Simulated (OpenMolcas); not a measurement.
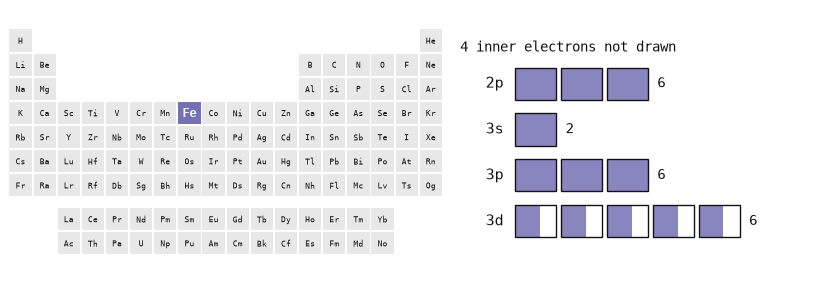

Left, the place of iron in the periodic table; right, the outer shells of the leading configuration of the lowest level: a box for each of the 2l + 1 orbitals, shaded by the share of the shell that is filled, with the electron count at the right.

Run report: Fe²⁺, multiconfigurational calculation (part 1 of 2)

System: Fe²⁺, among 5 point charges of −2.5 e at 2.14 Å, square pyramid (C4v), axial distortion 1.09, whose field is part of the energies.
Method: state-averaged CASSCF, active space 6 electrons in the shell 3d, basis ANO-RCC-VTZP, DKH2 scalar Hamiltonian, spin-orbit coupling by RASSI with atomic mean-field integrals (OpenMolcas).

## The program's output (extracts)
```
--- SEWARD ---
Basis set label: FE.ANO-RCC...6S5P3D2F1G.

      Electronic valence basis set:
      ------------------
      Associated Effective Charge  26.000000 au
      Associated Actual Charge     26.000000 au
      Nuclear Model: Point charge

      Shell  nPrim  nBasis  Cartesian Spherical Contaminant
         s      21       6        X
         p      15       5        X
         d      10       3                 X
         f       6       2                 X
         g       4       1                 X
                  Relativistic Douglas-Kroll-Hess integrals:
                    - DKH order of Hamiltonian: 2
                    - DKH order of Properties : 0
                  Atomic mean-field integrals
--- RASSCF ---
Wave function specifications:
      -----------------------------

      Number of closed shell electrons          18
      Number of electrons in active shells       6
      Max number of holes in RAS1 space          0
      Max nr of electrons in RAS3 space          0
      Number of inactive orbitals                9
      Number of active orbitals                  5
      Number of secondary orbitals              45
      Spin quantum number                      2.0
      State symmetry                             1
Orbital specifications:
      -----------------------

      Symmetry species                           1
                                                 a
      Frozen orbitals                            0
      Inactive orbitals                          9
      Active orbitals                            5
      RAS1 orbitals                              0
      RAS2 orbitals                              5
      RAS3 orbitals                              0
      Secondary orbitals                        45
      Deleted orbitals                           0
      Number of basis functions                 59
      Number of CSFs                             5
      Number of root(s) required                 5
      Iter CI   SX   CI       RASSCF       Energy    max ROT     max BLB   max BLB  Level Ln srch  Step   QN
          iter iter root      energy       change     param      element    value   shift minimum  type update
 Nr of preliminary CI iterations:   1
      Total energies have been shifted. Add                -1000.00 au
        1   1   14    0  -276.55887010    0.00E+00  -1.41E-01*  14  31 1  2.22E-01*  0.00   0.00    SX    NO
        2   1   17    0  -276.59385929   -3.50E-02* -1.03E-01*   9  23 1  1.66E-01*  0.00   0.00    SX    NO
        3   1   15    0  -276.59308134    7.78E-04* -9.69E-02    7  21 1 -1.37E-01*  0.00   0.00    SX    NO
        4   1   17    0  -276.60003637   -6.96E-03* -9.06E-02    9  23 1  1.27E-01*  0.00   0.00    SX    NO
        5   1   15    0  -276.59877007    1.27E-03*  2.85E-02    9  23 1 -1.18E-01*  0.00   0.50    LS   YES
        6   1   15    0  -276.61231492   -1.35E-02* -3.58E-02    9  23 1 -3.88E-02*  0.00   1.60    SX   YES
        7   1   16    0  -276.61360540   -1.29E-03*  2.39E-02    9  23 1  3.15E-02*  0.00   0.60    SX   YES
        8   1   15    0  -276.61391186   -3.06E-04* -1.04E-02    9  23 1 -2.45E-02*  0.00   0.55    LS   YES
        9   1   12    0  -276.61462599   -7.14E-04* -1.21E-03   11  28 1  1.04E-03*  0.00   1.04    QN   YES
       10   1   11    0  -276.61462843   -2.44E-06*  2.03E-04   11  33 1 -2.78E-04*  0.00   0.91    QN   YES
       11   1    8    0  -276.61462854   -1.13E-07* -1.99E-05    9  23 1  5.04E-05   0.00   1.01    QN   YES
       12   1    5    0  -276.61462854   -2.67E-09  -2.48E-06   12  34 1  3.86E-06   0.00   1.05    QN   YES
      Convergence after 12 iterations
       13   1    5    0  -276.61462854   -2.80E-11  -2.48E-06    9  23 1 -5.43E-07   0.00   1.05    QN   YES
      Natural orbitals and occupation numbers for root  1
      sym 1:   1.000000   2.000000   1.000000   1.000000   1.000000
      Natural orbitals and occupation numbers for root  2
      sym 1:   1.000000   1.000000   1.000000   2.000000   1.000000
      Natural orbitals and occupation numbers for root  3
      sym 1:   1.000000   1.000000   2.000000   1.000000   1.000000
::    RASSCF root number  1 Total energy:  -1276.63136146
::    RASSCF root number  2 Total energy:  -1276.63136146
::    RASSCF root number  3 Total energy:  -1276.62579209
::    RASSCF root number  4 Total energy:  -1276.60248772
::    RASSCF root number  5 Total energy:  -1276.58213998
--- RASSCF ---
Wave function specifications:
      -----------------------------

      Number of closed shell electrons          18
      Number of electrons in active shells       6
      Max number of holes in RAS1 space          0
      Max nr of electrons in RAS3 space          0
      Number of inactive orbitals                9
      Number of active orbitals                  5
      Number of secondary orbitals              45
      Spin quantum number                      1.0
      State symmetry                             1
Orbital specifications:
      -----------------------

      Symmetry species                           1
                                                 a
      Frozen orbitals                            0
      Inactive orbitals                          9
      Active orbitals                            5
      RAS1 orbitals                              0
      RAS2 orbitals                              5
      RAS3 orbitals                              0
      Secondary orbitals                        45
      Deleted orbitals                           0
      Number of basis functions                 59
      Number of CSFs                            45
      Number of root(s) required                45
      Iter CI   SX   CI       RASSCF       Energy    max ROT     max BLB   max BLB  Level Ln srch  Step   QN
          iter iter root      energy       change     param      element    value   shift minimum  type update
 Nr of preliminary CI iterations:   1
      Total energies have been shifted. Add                -1000.00 au
        1   1   12    0  -276.45840899    0.00E+00   2.03E-02   14  31 1 -1.76E-02*  0.00   0.00    SX    NO
        2   1   15    0  -276.45871497   -3.06E-04*  1.58E-02    7  23 1 -2.48E-02*  0.00   0.00    SX    NO
        3   1   15    0  -276.45877325   -5.83E-05*  1.51E-02    7  23 1  2.18E-02*  0.00   0.00    SX    NO
        4   1   15    0  -276.45876789    5.37E-06* -1.46E-02    7  23 1 -2.23E-02*  0.00   0.00    SX    NO
        5   1   15    0  -276.45880555   -3.77E-05*  6.95E-03    7  23 1  2.19E-02*  0.00   0.51    LS   YES
        6   1   12    0  -276.45930266   -4.97E-04* -1.68E-04    7  23 1  8.87E-04*  0.00   1.03    QN   YES
        7   1    9    0  -276.45930333   -6.67E-07*  7.22E-05   11  33 1 -7.16E-05   0.00   0.92    QN   YES
        8   1    7    0  -276.45930335   -1.57E-08* -7.93E-06    3  23 1 -5.85E-06   0.00   0.91    QN   YES
        9   1    3    0  -276.45930335   -2.33E-10   2.57E-07    7  47 1 -5.63E-07   0.00   1.00    QN   YES
      Convergence after  9 iterations
       10   1    3    0  -276.45930335    2.73E-12   2.57E-07   11  28 1  1.29E-07   0.00   1.00    QN   YES
      Natural orbitals and occupation numbers for root  1
      sym 1:   1.778067   1.844680   0.999664   1.122148   0.255441
      Natural orbitals and occupation numbers for root  2
      sym 1:   0.999664   1.122148   1.778067   1.844680   0.255441
      Natural orbitals and occupation numbers for root  3
      sym 1:   1.172621   1.758448   1.007358   1.758448   0.303124
::    RASSCF root number  1 Total energy:  -1276.53496959
::    RASSCF root number  2 Total energy:  -1276.53496959
::    RASSCF root number  3 Total energy:  -1276.53395898
::    RASSCF root number  4 Total energy:  -1276.52629829
::    RASSCF root number  5 Total energy:  -1276.52593395
::    RASSCF root number  6 Total energy:  -1276.52593395
::    RASSCF root number  7 Total energy:  -1276.52458653
::    RASSCF root number  8 Total energy:  -1276.52264939
::    RASSCF root number  9 Total energy:  -1276.52150373
::    RASSCF root number 10 Total energy:  -1276.52150373
::    RASSCF root number 11 Total energy:  -1276.51747434
::    RASSCF root number 12 Total energy:  -1276.50940596
::    RASSCF root number 13 Total energy:  -1276.50940596
::    RASSCF root number 14 Total energy:  -1276.50763084
::    RASSCF root number 15 Total energy:  -1276.50677186
::    RASSCF root number 16 Total energy:  -1276.50677186
::    RASSCF root number 17 Total energy:  -1276.50607560
::    RASSCF root number 18 Total energy:  -1276.50077816
::    RASSCF root number 19 Total energy:  -1276.49569596
::    RASSCF root number 20 Total energy:  -1276.49569596
::    RASSCF root number 21 Total energy:  -1276.49041105
::    RASSCF root number 22 Total energy:  -1276.48906339
::    RASSCF root number 23 Total energy:  -1276.48425715
::    RASSCF root number 24 Total energy:  -1276.48383675
::    RASSCF root number 25 Total energy:  -1276.48383675
::    RASSCF root number 26 Total energy:  -1276.47493807
::    RASSCF root number 27 Total energy:  -1276.47146843
::    RASSCF root number 28 Total energy:  -1276.46993236
::    RASSCF root number 29 Total energy:  -1276.46922558
::    RASSCF root number 30 Total energy:  -1276.46922558
--- RASSCF ---
Wave function specifications:
      -----------------------------

      Number of closed shell electrons          18
      Number of electrons in active shells       6
      Max number of holes in RAS1 space          0
      Max nr of electrons in RAS3 space          0
      Number of inactive orbitals                9
      Number of active orbitals                  5
      Number of secondary orbitals              45
      Spin quantum number                      0.0
      State symmetry                             1
Orbital specifications:
      -----------------------

      Symmetry species                           1
                                                 a
      Frozen orbitals                            0
      Inactive orbitals                          9
      Active orbitals                            5
      RAS1 orbitals                              0
      RAS2 orbitals                              5
      RAS3 orbitals                              0
      Secondary orbitals                        45
      Deleted orbitals                           0
      Number of basis functions                 59
      Number of CSFs                            50
      Number of root(s) required                50
      Iter CI   SX   CI       RASSCF       Energy    max ROT     max BLB   max BLB  Level Ln srch  Step   QN
          iter iter root      energy       change     param      element    value   shift minimum  type update
 Nr of preliminary CI iterations:   1
      Total energies have been shifted. Add                -1000.00 au
        1   1   11    0  -276.38209549    0.00E+00   8.67E-03   14  31 1 -8.81E-03*  0.00   0.00    SX    NO
        2   1   14    0  -276.38218301   -8.75E-05*  6.58E-03    7  23 1 -1.26E-02*  0.00   0.00    SX    NO
        3   1   15    0  -276.38219250   -9.48E-06*  6.27E-03    7  23 1  1.11E-02*  0.00   0.00    SX    NO
        4   1   14    0  -276.38219298   -4.86E-07*  6.10E-03    7  23 1 -1.14E-02*  0.00   0.00    SX    NO
        5   1   14    0  -276.38219842   -5.44E-06* -2.98E-03    7  23 1  1.12E-02*  0.00   0.50    LS   YES
        6   1   10    0  -276.38232866   -1.30E-04* -3.86E-05    7  23 1  2.14E-04*  0.00   1.02    QN   YES
        7   1    7    0  -276.38232870   -4.52E-08*  1.28E-05    3  23 1  1.31E-05   0.00   0.93    QN   YES
        8   1    5    0  -276.38232870   -7.34E-10   1.25E-06    3  23 1 -1.35E-06   0.00   0.92    QN   YES
      Convergence after  8 iterations
        9   1    5    0  -276.38232870   -7.73E-12   1.25E-06   14  31 1 -1.78E-07   0.00   0.92    QN   YES
      Natural orbitals and occupation numbers for root  1
      sym 1:   0.295298   1.869570   1.829108   1.869570   0.136455
      Natural orbitals and occupation numbers for root  2
      sym 1:   1.798821   0.962337   1.184118   1.738885   0.315839
      Natural orbitals and occupation numbers for root  3
      sym 1:   0.962337   1.184118   1.738885   1.798821   0.315839
::    RASSCF root number  1 Total energy:  -1276.48907924
::    RASSCF root number  2 Total energy:  -1276.48491748
::    RASSCF root number  3 Total energy:  -1276.48491748
::    RASSCF root number  4 Total energy:  -1276.48009423
::    RASSCF root number  5 Total energy:  -1276.47871949
::    RASSCF root number  6 Total energy:  -1276.47854008
::    RASSCF root number  7 Total energy:  -1276.47353710
::    RASSCF root number  8 Total energy:  -1276.47353710
::    RASSCF root number  9 Total energy:  -1276.46822127
::    RASSCF root number 10 Total energy:  -1276.46719301
::    RASSCF root number 11 Total energy:  -1276.46701751
::    RASSCF root number 12 Total energy:  -1276.46578498
::    RASSCF root number 13 Total energy:  -1276.46578498
::    RASSCF root number 14 Total energy:  -1276.45367067
::    RASSCF root number 15 Total energy:  -1276.44849602
::    RASSCF root number 16 Total energy:  -1276.44849602
::    RASSCF root number 17 Total energy:  -1276.44829881
::    RASSCF root number 18 Total energy:  -1276.44796331
::    RASSCF root number 19 Total energy:  -1276.44625032
::    RASSCF root number 20 Total energy:  -1276.44468846
::    RASSCF root number 21 Total energy:  -1276.44452282
::    RASSCF root number 22 Total energy:  -1276.44452282
::    RASSCF root number 23 Total energy:  -1276.43943398
::    RASSCF root number 24 Total energy:  -1276.43110032
::    RASSCF root number 25 Total energy:  -1276.42580465
::    RASSCF root number 26 Total energy:  -1276.41617267
::    RASSCF root number 27 Total energy:  -1276.41617267
::    RASSCF root number 28 Total energy:  -1276.40433651
::    RASSCF root number 29 Total energy:  -1276.40433651
::    RASSCF root number 30 Total energy:  -1276.38929163
--- RASSI ---
SPIN-FREE ENERGIES:
  (Shifted by EMIN (a.u.) =      -1276.6313614644)

 SF State       Relative EMIN(au)   Rel lowest level(eV)    D:o, cm**(-1)      L_eff

     1             0.0000000000        0.0000000000              0.0000         2.0
     2             0.0000000000        0.0000000000              0.0000         2.0
     3             0.0055693758        0.1515504358           1222.3367         2.0
     4             0.0288737469        0.7856946797           6337.0550         2.0
     5             0.0492214886        1.3393849368          10802.8681         2.0
     6             0.0963918746        2.6229565305          21155.5711         4.4
     7             0.0963918746        2.6229565305          21155.5711         4.4
     8             0.0974024858        2.6504566612          21377.3747         4.3
     9             0.1050631714        2.8589145380          23058.7008         4.3
    10             0.1054275176        2.8688289032          23138.6656         4.7
    11             0.1054275176        2.8688289032          23138.6656         4.7
    12             0.1067749381        2.9054940827          23434.3902         4.4
    13             0.1087120749        2.9582062586          23859.5426         4.5
    14             0.1098577346        2.9893812476          24110.9858         4.6
    15             0.1098577346        2.9893812476          24110.9858         4.6
    16             0.1138871208        3.0990264316          24995.3338         4.9
    17             0.1219555035        3.3185783106          26766.1392         3.0
    18             0.1219555035        3.3185783106          26766.1392         3.0
    19             0.1237306243        3.3668818090          27155.7332         3.8
    20             0.1245896038        3.3902558306          27344.2574         3.4
    21             0.1245896038        3.3902558306          27344.2574         3.4
    22             0.1252858608        3.4092019494          27497.0681         3.3
    23             0.1305833030        3.5533526941          28659.7223         2.3
    24             0.1356655086        3.6916465540          29775.1375         2.8
    25             0.1356655086        3.6916465540          29775.1375         2.8
    26             0.1409504162        3.8354562173          30935.0406         3.9
    51             0.1422822216        3.8716964881          31227.3381         5.1
    27             0.1422980741        3.8721278568          31230.8174         3.9
    52             0.1464439882        3.9849439263          32140.7403         5.5
    53             0.1464439882        3.9849439263          32140.7403         5.5
    28             0.1471043127        4.0029122717          32285.6648         3.9
    29             0.1475247141        4.0143519760          32377.9322         4.0
    30             0.1475247141        4.0143519760          32377.9322         4.0
    54             0.1512672357        4.1161911763          33199.3208         5.5
    55             0.1526419769        4.1535997904          33501.0416         5.8
    56             0.1528213867        4.1584817799          33540.4175         5.7
    31             0.1564233917        4.2564973301          34330.9662         4.0
    57             0.1578243616        4.2946196616          34638.4436         5.5
    58             0.1578243616        4.2946196616          34638.4436         5.5
    32             0.1598930374        4.3509112000          35092.4655         4.0
Eigenvalues of complex Hamiltonian:
   -----------------------------------
  (Shifted by EMIN (a.u.) =      -1276.6313614644)

 SO State       Relative EMIN(au)   Rel lowest level(eV)    D:o, cm**(-1)     J-value
```

(Continued in part 2.) Outcome of the run: converged.

Time and hardware: the OpenMolcas run behind this needed 26 s of wall time on one thread of Arm Neoverse V1. Launch command: `OMP_NUM_THREADS=1 MOLCAS_MEM=1689 MOLCAS_PROJECT=a pymolcas a.inp > a.log`. The host was shared, so the time is rough.
